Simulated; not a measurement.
# GaN seen along its three axes

GaN (space group P6₃mc, No. 186); a = 3.183 Å and c = 5.184 Å. This is the relaxed structure, by r²SCAN.

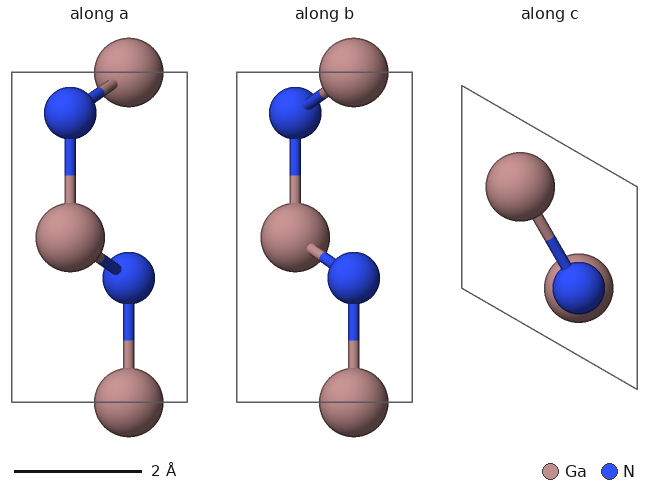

Down c the outline of the cell is a rhombus with angles of 60° and 120°, 3.18 Å on a side. The other two views show the cell's height c = 5.18 Å.

Atoms that lie behind one another merge in such a view: the 5 balls drawn show at 5 places down a, 5 places down b and 2 places down c.

Cost of the run (cell relaxation, r2SCAN, GaN, 4 atoms, k-mesh 10×10×5, cutoff 500 eV): 14 s of wall time on 4 threads of Arm Neoverse N1, shared host.
